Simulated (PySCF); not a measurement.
# Butanal (C₄H₈O): NMR shifts and electronic excitations at several levels of theory, part 2 of 3

PySCF 2.14.0. Atoms count from 0. The steps go on from the part before.

## Step 6: Nuclear shieldings: PBE0/IGLO-III

Job settings and geometry (Å):

```
{"job": {"kind": "nmr", "xc": "PBE0", "basis": "IGLO-III", "pop": true}, "charge": 0, "multiplicity": 1}
C     -1.673242    -0.196326     0.723323
C     -0.219064    -0.538675     0.445919
C      0.495525     0.516877    -0.378100
C      1.946127     0.225720    -0.632115
O      2.542408    -0.714366    -0.179382
H     -2.166326    -0.987628     1.307465
H     -1.764461     0.742173     1.293812
H     -2.244258    -0.069518    -0.210756
H     -0.146127    -1.506319    -0.077243
H      0.329852    -0.679774     1.390915
H      0.452163     1.510536     0.109794
H      0.009552     0.675292    -1.359564
H      2.468483     0.969888    -1.290456
```

With the program's defaults for keys left out, this is: GIAO PBE0/IGLO-III NMR shielding, non-relativistic, gas phase.

Log:

```text
coarse grid: 10392 points
cycle   1  E = -232.1458504330  dE =  4.686e-01  |g| = 7.973e-01  |ddm| = 2.186e+00
cycle   2  E = -231.7135899084  dE =  4.323e-01  |g| = 1.690e+00  |ddm| = 2.014e+00
cycle   3  E = -232.2711140750  dE = -5.575e-01  |g| = 1.476e-01  |ddm| = 1.688e+00
cycle   4  E = -232.2753353598  dE = -4.221e-03  |g| = 7.117e-02  |ddm| = 1.070e-01
cycle   5  E = -232.2764908529  dE = -1.155e-03  |g| = 1.017e-02  |ddm| = 3.936e-02
cycle   6  E = -232.2765111204  dE = -2.027e-05  |g| = 3.534e-03  |ddm| = 6.071e-03
cycle   7  E = -232.2765137483  dE = -2.628e-06  |g| = 8.375e-04  |ddm| = 3.004e-03
final grid: 99016 points
cycle   8  E = -232.2762424078  dE = -6.757e-05  |g| = 1.083e-02  |ddm| = 6.330e-02
cycle   9  E = -232.2761916282  dE =  5.078e-05  |g| = 1.969e-02  |ddm| = 1.345e-02
cycle  10  E = -232.2762641919  dE = -7.256e-05  |g| = 2.426e-03  |ddm| = 8.998e-03
cycle  11  E = -232.2762653869  dE = -1.195e-06  |g| = 2.850e-04  |ddm| = 1.418e-03
cycle  12  E = -232.2762654054  dE = -1.843e-08  |g| = 9.600e-05  |ddm| = 2.285e-04
cycle  13  E = -232.2762654075  dE = -2.099e-09  |g| = 2.090e-05  |ddm| = 6.912e-05
cycle  14  E = -232.2762654076  dE = -9.339e-11  |g| = 2.773e-06  |ddm| = 1.352e-05
converged SCF energy = -232.2762654076

GIAO shielding tensors (ppm)
atom      isotropic    diamagn.    paramagn.     s11        s22        s33       span
  0 C      168.934     246.107     -77.173    159.503    162.035    185.264     25.761
  1 C      165.616     248.310     -82.694    162.498    164.288    170.064      7.566
  2 C      130.801     253.365    -122.563     97.158    119.467    175.779     78.621
  3 C      -25.079     245.735    -270.814   -125.932    -40.990     91.684    217.617
  4 O     -348.890     397.188    -746.078   -974.497   -448.688    376.515   1351.013
  5 H       30.166      27.700       2.466     25.732     27.883     36.884     11.152
  6 H       30.660      29.552       1.108     26.940     28.525     36.515      9.576
  7 H       30.653      29.740       0.913     26.847     28.623     36.489      9.642
  8 H       29.856      31.418      -1.562     25.250     29.055     35.262     10.012
  9 H       29.635      31.234      -1.600     24.838     28.990     35.077     10.239
 10 H       29.009      31.708      -2.699     26.196     27.981     32.851      6.655
 11 H       28.891      32.028      -3.137     25.912     27.865     32.896      6.985
 12 H       21.161      25.662      -4.500     19.153     19.580     24.750      5.597
```

Wall time 28 s (1 thread of Arm Neoverse V1, shared host); peak memory 0.85 GiB.

In short: δ C3 208.9, C2 53.0, C1 18.2, C0 14.8, H12 10.21, H10 2.42 ppm (means over like atoms).

## Step 7: Shielding tensors: PBE0/pcSseg-0

Same as in step 6 but for these lines:

```diff
@@ -1,2 +1,2 @@
-{"job": {"kind": "nmr", "xc": "PBE0", "basis": "IGLO-III", "pop": true}, "charge": 0, "multiplicity": 1}
+{"job": {"kind": "nmr", "xc": "PBE0", "basis": "pcSseg-0", "pop": true}, "charge": 0, "multiplicity": 1}
 C     -1.673242    -0.196326     0.723323
```

Method: GIAO PBE0/pcSseg-0 NMR shielding, non-relativistic, gas phase.

Log:

```text
coarse grid: 10392 points
cycle   1  E = -231.5590866796  dE =  4.600e-01  |g| = 7.298e-01  |ddm| = 3.326e+00
cycle   2  E = -231.1612448225  dE =  3.978e-01  |g| = 1.599e+00  |ddm| = 3.119e+00
cycle   3  E = -231.6746426767  dE = -5.134e-01  |g| = 9.465e-02  |ddm| = 2.370e+00
cycle   4  E = -231.6763790249  dE = -1.736e-03  |g| = 5.149e-02  |ddm| = 1.578e-01
cycle   5  E = -231.6769831349  dE = -6.041e-04  |g| = 7.304e-03  |ddm| = 6.501e-02
cycle   6  E = -231.6769939635  dE = -1.083e-05  |g| = 2.281e-03  |ddm| = 8.034e-03
cycle   7  E = -231.6769950505  dE = -1.087e-06  |g| = 3.577e-04  |ddm| = 4.260e-03
final grid: 99016 points
cycle   8  E = -231.6377694628  dE = -1.550e-05  |g| = 6.000e-03  |ddm| = 2.314e-02
cycle   9  E = -231.6377557883  dE =  1.367e-05  |g| = 1.031e-02  |ddm| = 1.702e-02
cycle  10  E = -231.6377769312  dE = -2.114e-05  |g| = 1.578e-03  |ddm| = 1.198e-02
cycle  11  E = -231.6377774499  dE = -5.187e-07  |g| = 7.610e-05  |ddm| = 1.638e-03
cycle  12  E = -231.6377774510  dE = -1.122e-09  |g| = 4.265e-05  |ddm| = 1.716e-04
cycle  13  E = -231.6377774515  dE = -4.662e-10  |g| = 3.220e-06  |ddm| = 5.307e-05
converged SCF energy = -231.6377774515

GIAO shielding tensors (ppm)
atom      isotropic    diamagn.    paramagn.     s11        s22        s33       span
  0 C      177.147     245.254     -68.107    167.602    170.361    193.477     25.876
  1 C      177.642     244.292     -66.650    173.469    175.964    183.493     10.024
  2 C      141.553     251.402    -109.849    106.791    131.499    186.369     79.578
  3 C      -22.106     248.469    -270.576   -128.142    -40.981    102.805    230.947
  4 O     -438.676     401.598    -840.274  -1199.897   -524.465    408.332   1608.230
  5 H       31.484      28.991       2.493     26.787     28.938     38.728     11.942
  6 H       31.862      29.054       2.808     27.757     29.849     37.980     10.223
  7 H       31.854      28.990       2.865     27.728     29.897     37.938     10.210
  8 H       31.346      30.696       0.650     26.074     30.722     37.243     11.169
  9 H       31.139      30.822       0.317     25.630     30.727     37.059     11.429
 10 H       30.414      31.197      -0.783     27.899     29.213     34.131      6.231
 11 H       30.367      31.187      -0.820     27.764     29.243     34.095      6.331
 12 H       22.381      26.122      -3.741     19.011     21.837     26.295      7.284
```

Run time: 4.1 s. Hardware: 1 thread of Arm Neoverse V1, shared host; peak memory 0.4 GiB.

This run: δ C3 215.6, C2 52.0, C0 16.4, C1 15.9, H12 10.45, H10 2.44 ppm (means over like atoms).

## Step 8: Excited states and response: HF/def2-SVPD

Same as in step 7 but for these lines:

```diff
@@ -1,2 +1,2 @@
-{"job": {"kind": "nmr", "xc": "PBE0", "basis": "pcSseg-0", "pop": true}, "charge": 0, "multiplicity": 1}
+{"job": {"kind": "uv", "xc": "HF", "basis": "def2-SVPD", "ip": true}, "charge": 0, "multiplicity": 1}
 C     -1.673242    -0.196326     0.723323
```

With the program's defaults for keys left out, this is: TDDFT HF/def2-SVPD, vertical, gas phase, core orbitals frozen in the response.

Log:

```text
final grid: 99016 points
cycle   1  E = -230.6879634954  dE =  8.134e-01  |g| = 7.292e-01  |ddm| = 4.090e+00
cycle   2  E = -230.7631208331  dE = -7.516e-02  |g| = 5.769e-01  |ddm| = 1.429e+00
cycle   3  E = -230.8247921950  dE = -6.167e-02  |g| = 7.033e-02  |ddm| = 7.391e-01
cycle   4  E = -230.8269000679  dE = -2.108e-03  |g| = 1.948e-02  |ddm| = 1.808e-01
cycle   5  E = -230.8270892965  dE = -1.892e-04  |g| = 7.968e-03  |ddm| = 5.313e-02
cycle   6  E = -230.8271382553  dE = -4.896e-05  |g| = 3.295e-03  |ddm| = 3.211e-02
cycle   7  E = -230.8271450324  dE = -6.777e-06  |g| = 9.067e-04  |ddm| = 1.064e-02
cycle   8  E = -230.8271455115  dE = -4.791e-07  |g| = 2.315e-04  |ddm| = 2.310e-03
cycle   9  E = -230.8271455394  dE = -2.792e-08  |g| = 5.110e-05  |ddm| = 6.892e-04
cycle  10  E = -230.8271455410  dE = -1.633e-09  |g| = 1.170e-05  |ddm| = 2.235e-04
cycle  11  E = -230.8271455411  dE = -7.896e-11  |g| = 2.026e-06  |ddm| = 5.244e-05
converged SCF energy = -230.8271455411

Static polarisability (au): isotropic 50.026, principal 42.088 51.657 56.334

Singlet excitations
state   eV       nm        f      main configurations
  1   4.9210    251.9   0.00029   H->L+3 0.84
  2   8.9931    137.9   0.02989   H->L 0.61, H->L+1 0.26
  3   9.5054    130.4   0.22093   H-3->L+3 0.61, H-1->L+3 0.12
  4   9.8259    126.2   0.00013   H-7->L+3 0.46, H-6->L+3 0.17, H-2->L+3 0.15
  5  10.1027    122.7   0.15200   H->L+2 0.29, H->L+1 0.23, H->L+5 0.21
  6  10.3193    120.1   0.00969   H-1->L 0.52, H-1->L+1 0.10
  7  10.3734    119.5   0.01766   H->L+2 0.22, H->L 0.12, H->L+5 0.12
  8  10.4233    118.9   0.00605   H->L+4 0.43, H-4->L+3 0.12, H-9->L+3 0.10
  9  10.7794    115.0   0.01143   H->L+4 0.27, H-4->L+3 0.21, H-9->L+3 0.12
 10  10.8180    114.6   0.02535   H-2->L 0.37, H-2->L+1 0.19, H->L+4 0.09

Triplet excitations (Tamm-Dancoff, eV): 4.3213 5.4680 8.5660 8.8599
Vertical ionisation energy (delta-SCF) = 8.7630 eV
```

It took 9.6 s on 1 thread of Arm Neoverse V1, shared host; peak memory 0.72 GiB.

Frontier orbitals and where they lie:

```tsv
orbital	eV	atoms
HOMO−3	-13.85	O4 44 %, C3 18 %, C0 9 %
HOMO−2	-13.40	C1 26 %, C0 19 %, C2 17 %
HOMO−1	-12.98	C1 27 %, C0 13 %, C2 12 %
HOMO	-11.50	O4 50 %, C3 19 %, C2 13 %
LUMO	2.59	C3 20 %, C0 14 %, C2 14 %
LUMO+1	3.04	C0 22 %, C3 15 %, H12 13 %
LUMO+2	3.49	O4 16 %, H8 12 %, C1 12 %
```

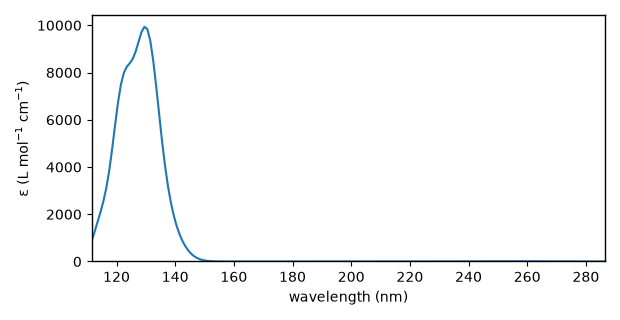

Absorption spectrum: each of the 10 states is a Gaussian band of 0.4 eV half-width at 1/e. Beyond the last state computed it falls off for lack of states.

Ground-state properties from the same run:

```tsv
property	computed	measured
dipole moment (D)	3.05	2.72
polarisability (Å³)	7.41	8.18
HOMO–LUMO gap (eV)	14.09	–
−ε(HOMO) (eV)	11.50	–
```

Measured: gas; NIST CCCBDB Release 22 (SRD 101), experimental dipoles; gas; NIST CCCBDB Release 22 (SRD 101), experimental polarizabilities.

## Step 9: Ultraviolet spectrum: LDA/def2-SVPD

Same as in step 8 but for these lines:

```diff
@@ -1,2 +1,2 @@
-{"job": {"kind": "uv", "xc": "HF", "basis": "def2-SVPD", "ip": true}, "charge": 0, "multiplicity": 1}
+{"job": {"kind": "uv", "xc": "LDA", "basis": "def2-SVPD", "ip": true}, "charge": 0, "multiplicity": 1}
 C     -1.673242    -0.196326     0.723323
```

Method: TDDFT LDA/def2-SVPD, vertical, gas phase, core orbitals frozen in the response.

Log:

```text
coarse grid: 10392 points
cycle   1  E = -230.0537862979  dE =  3.387e-01  |g| = 8.556e-01  |ddm| = 4.671e+00
cycle   2  E = -228.9218113794  dE =  1.132e+00  |g| = 2.382e+00  |ddm| = 6.746e+00
cycle   3  E = -230.1886735292  dE = -1.267e+00  |g| = 3.602e-01  |ddm| = 6.308e+00
cycle   4  E = -230.2164850540  dE = -2.781e-02  |g| = 1.466e-01  |ddm| = 5.397e-01
cycle   5  E = -230.2212571298  dE = -4.772e-03  |g| = 2.482e-02  |ddm| = 2.020e-01
cycle   6  E = -230.2214030187  dE = -1.459e-04  |g| = 9.054e-03  |ddm| = 5.780e-02
cycle   7  E = -230.2214226522  dE = -1.963e-05  |g| = 1.753e-03  |ddm| = 1.086e-02
cycle   8  E = -230.2214232759  dE = -6.237e-07  |g| = 4.349e-04  |ddm| = 2.688e-03
final grid: 99016 points
cycle   9  E = -230.2833371873  dE = -4.725e-05  |g| = 3.224e-03  |ddm| = 1.155e-01
cycle  10  E = -230.2833329853  dE =  4.202e-06  |g| = 5.148e-03  |ddm| = 9.739e-03
cycle  11  E = -230.2833399013  dE = -6.916e-06  |g| = 4.214e-04  |ddm| = 5.953e-03
cycle  12  E = -230.2833399081  dE = -6.804e-09  |g| = 4.114e-04  |ddm| = 9.389e-04
cycle  13  E = -230.2833399400  dE = -3.184e-08  |g| = 1.141e-04  |ddm| = 4.430e-04
cycle  14  E = -230.2833399427  dE = -2.723e-09  |g| = 2.286e-05  |ddm| = 1.677e-04
cycle  15  E = -230.2833399428  dE = -1.286e-10  |g| = 2.939e-06  |ddm| = 3.697e-05
converged SCF energy = -230.2833399428

Static polarisability (au): isotropic 56.786, principal 45.916 58.197 66.245

Singlet excitations
state   eV       nm        f      main configurations
  1   4.1290    300.3   0.00023   H->L 1.00
  2   5.9118    209.7   0.00247   H->L+1 0.82, H-1->L 0.18
  3   5.9850    207.2   0.01418   H-1->L 0.80, H->L+1 0.18
  4   6.3135    196.4   0.00077   H-2->L 1.00
  5   6.4784    191.4   0.06094   H->L+2 0.99
  6   6.9552    178.3   0.00391   H-3->L 0.55, H->L+3 0.43
  7   6.9587    178.2   0.00606   H->L+3 0.56, H-3->L 0.43
  8   7.1264    174.0   0.00840   H->L+4 0.98
  9   7.4802    165.7   0.02239   H->L+5 0.99
 10   7.7197    160.6   0.07148   H-4->L 0.63, H-6->L 0.23, H->L+6 0.09

Triplet excitations (Tamm-Dancoff, eV): 3.5952 5.8158 5.8450 6.2464
Vertical ionisation energy (delta-SCF) = 9.7055 eV
Vertical electron affinity (delta-SCF) = -1.2804 eV
```

Wall time 58 s (1 thread of Arm Neoverse V1, shared host); peak memory 0.53 GiB.

In short: HOMO -6.01 eV, LUMO -2.16 eV; lowest singlet 4.13 eV.

## Step 10: TDDFT and polarisability: PBE/def2-SVPD

Same as in step 9 but for these lines:

```diff
@@ -1,2 +1,2 @@
-{"job": {"kind": "uv", "xc": "LDA", "basis": "def2-SVPD", "ip": true}, "charge": 0, "multiplicity": 1}
+{"job": {"kind": "uv", "xc": "PBE", "basis": "def2-SVPD", "ip": true}, "charge": 0, "multiplicity": 1}
 C     -1.673242    -0.196326     0.723323
```

With the program's defaults for keys left out, this is: TDDFT PBE/def2-SVPD, vertical, gas phase, core orbitals frozen in the response.

Log:

```text
coarse grid: 10392 points
cycle   1  E = -231.7890003645  dE =  3.410e-01  |g| = 8.421e-01  |ddm| = 4.633e+00
cycle   2  E = -230.6554552179  dE =  1.134e+00  |g| = 2.375e+00  |ddm| = 8.385e+00
cycle   3  E = -231.9208966393  dE = -1.265e+00  |g| = 3.328e-01  |ddm| = 7.977e+00
cycle   4  E = -231.9442925199  dE = -2.340e-02  |g| = 1.500e-01  |ddm| = 5.370e-01
cycle   5  E = -231.9494117879  dE = -5.119e-03  |g| = 2.362e-02  |ddm| = 1.961e-01
cycle   6  E = -231.9495461192  dE = -1.343e-04  |g| = 8.376e-03  |ddm| = 5.504e-02
cycle   7  E = -231.9495626744  dE = -1.656e-05  |g| = 1.797e-03  |ddm| = 1.052e-02
cycle   8  E = -231.9495633592  dE = -6.848e-07  |g| = 3.598e-04  |ddm| = 2.743e-03
final grid: 99016 points
cycle   9  E = -232.0037577013  dE = -4.094e-06  |g| = 1.759e-02  |ddm| = 1.388e-01
cycle  10  E = -232.0033858534  dE =  3.718e-04  |g| = 4.585e-02  |ddm| = 5.814e-02
cycle  11  E = -232.0038148679  dE = -4.290e-04  |g| = 6.751e-03  |ddm| = 4.488e-02
cycle  12  E = -232.0038254066  dE = -1.054e-05  |g| = 5.090e-04  |ddm| = 6.926e-03
cycle  13  E = -232.0038254730  dE = -6.639e-08  |g| = 1.696e-04  |ddm| = 1.220e-03
cycle  14  E = -232.0038254803  dE = -7.254e-09  |g| = 2.269e-05  |ddm| = 2.549e-04
cycle  15  E = -232.0038254804  dE = -1.141e-10  |g| = 7.083e-06  |ddm| = 4.576e-05
converged SCF energy = -232.0038254804

Static polarisability (au): isotropic 55.973, principal 45.223 57.441 65.254

Singlet excitations
state   eV       nm        f      main configurations
  1   4.2131    294.3   0.00019   H->L 1.00
  2   5.8906    210.5   0.00756   H->L+1 0.99
  3   6.2236    199.2   0.00967   H-1->L 0.96
  4   6.4148    193.3   0.05497   H->L+2 0.99
  5   6.5075    190.5   0.00083   H-2->L 0.99
  6   6.8706    180.5   0.00927   H->L+3 0.99
  7   7.0543    175.8   0.00461   H->L+4 0.59, H-3->L 0.40
  8   7.0909    174.8   0.00333   H-3->L 0.59, H->L+4 0.40
  9   7.4080    167.4   0.02279   H->L+5 0.99
 10   7.8644    157.7   0.05866   H-4->L 0.54, H-6->L 0.21, H->L+6 0.21

Triplet excitations (Tamm-Dancoff, eV): 3.5934 5.7882 6.0009 6.2545
Vertical ionisation energy (delta-SCF) = 9.5532 eV
Vertical electron affinity (delta-SCF) = -1.4372 eV
```

Run time: 76 s. Hardware: 1 thread of Arm Neoverse V1, shared host; peak memory 0.58 GiB.

In short: HOMO -5.89 eV, LUMO -1.91 eV; lowest singlet 4.21 eV.

## Step 11: Ultraviolet spectrum: B3LYP/def2-SVPD

Same as in step 10 but for these lines:

```diff
@@ -1,2 +1,2 @@
-{"job": {"kind": "uv", "xc": "PBE", "basis": "def2-SVPD", "ip": true}, "charge": 0, "multiplicity": 1}
+{"job": {"kind": "uv", "xc": "B3LYP", "basis": "def2-SVPD", "ip": true}, "charge": 0, "multiplicity": 1}
 C     -1.673242    -0.196326     0.723323
```

Method: TDDFT B3LYP/def2-SVPD, vertical, gas phase, core orbitals frozen in the response.

Log:

```text
coarse grid: 10392 points
cycle   1  E = -232.1172082978  dE =  4.182e-01  |g| = 7.999e-01  |ddm| = 4.666e+00
cycle   2  E = -231.5694368030  dE =  5.478e-01  |g| = 1.812e+00  |ddm| = 3.215e+00
cycle   3  E = -232.2491433224  dE = -6.797e-01  |g| = 1.664e-01  |ddm| = 2.572e+00
cycle   4  E = -232.2548317137  dE = -5.688e-03  |g| = 7.884e-02  |ddm| = 2.825e-01
cycle   5  E = -232.2563231760  dE = -1.491e-03  |g| = 1.055e-02  |ddm| = 1.041e-01
cycle   6  E = -232.2563471749  dE = -2.400e-05  |g| = 3.714e-03  |ddm| = 2.117e-02
cycle   7  E = -232.2563502759  dE = -3.101e-06  |g| = 8.912e-04  |ddm| = 4.986e-03
final grid: 99016 points
cycle   8  E = -232.3061776292  dE = -3.297e-05  |g| = 5.910e-03  |ddm| = 1.005e-01
cycle   9  E = -232.3061614311  dE =  1.620e-05  |g| = 1.069e-02  |ddm| = 1.688e-02
cycle  10  E = -232.3061850261  dE = -2.359e-05  |g| = 1.771e-03  |ddm| = 1.059e-02
cycle  11  E = -232.3061856967  dE = -6.707e-07  |g| = 1.218e-04  |ddm| = 1.810e-03
cycle  12  E = -232.3061856997  dE = -2.961e-09  |g| = 6.421e-05  |ddm| = 3.648e-04
cycle  13  E = -232.3061857007  dE = -1.038e-09  |g| = 1.172e-05  |ddm| = 1.015e-04
cycle  14  E = -232.3061857007  dE = -3.297e-11  |g| = 1.844e-06  |ddm| = 2.198e-05
converged SCF energy = -232.3061857007

Static polarisability (au): isotropic 54.141, principal 44.362 55.651 62.411

Singlet excitations
state   eV       nm        f      main configurations
  1   4.3525    284.9   0.00022   H->L 0.99
  2   6.7412    183.9   0.01278   H->L+1 0.92
  3   7.2867    170.2   0.06661   H->L+2 0.92
  4   7.3986    167.6   0.02083   H-1->L 0.98
  5   7.5696    163.8   0.00175   H-2->L 0.95
  6   7.7142    160.7   0.00955   H->L+3 0.95
  7   7.9524    155.9   0.00857   H->L+4 0.98
  8   8.0797    153.5   0.00002   H-3->L 0.96
  9   8.2528    150.2   0.01620   H->L+5 0.94
 10   8.6230    143.8   0.00869   H-1->L+1 0.97

Triplet excitations (Tamm-Dancoff, eV): 3.7547 6.0777 6.6045 7.1439
Vertical ionisation energy (delta-SCF) = 9.8978 eV
```

Run time: 41 s. Hardware: 1 thread of Arm Neoverse V1, shared host; peak memory 0.71 GiB.

In short: HOMO -7.26 eV, LUMO -1.00 eV; lowest singlet 4.35 eV.

(Part 2 of 3 ends here.)
